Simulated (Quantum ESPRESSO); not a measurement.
# Bands of BeTe along high-symmetry lines

BeTe, cubic, space group F4̄3m (No. 216), with a = 5.663 Å. The plot shows bands calculated in Quantum ESPRESSO with the PBE functional (a plane-wave cutoff of 1197 eV). Dots are the computed points. Zero is the top of the valence band.

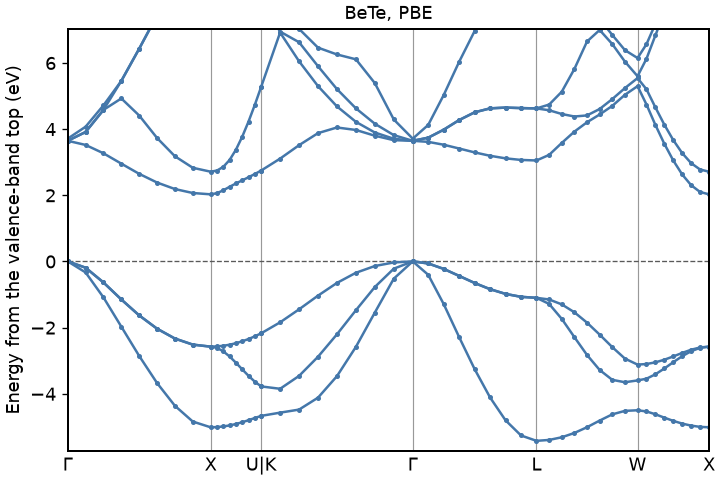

On the lines shown, the highest filled state is at Γ, the lowest empty one at X. That makes an indirect gap of 2.03 eV. Vertical transitions start at 3.64 eV, at Γ. The uppermost set of filled bands, three in number, spans 5.4 eV on these lines. Gaps from PBE tend to fall short of measured ones, often by a third or more. No spin–orbit coupling is included, which for Te changes the bands noticeably.

Measured cost of this study's runs, whether or not they are used above (Quantum ESPRESSO's pw.x, PBE, BeTe, 2 atoms, cutoff 88 Ry), all on 4 MPI ranks of Arm Neoverse V2, shared host:

| run | k-mesh | wall time |
| --- | --- | --- |
| SCF | 6×6×6 | 5.6 s |
| bands at fixed density | – | 4.7 s |

Each time is that of one step. Some steps read the files of earlier runs, which need not all be listed here.

[This study's Quantum ESPRESSO runs used version 7.5.]
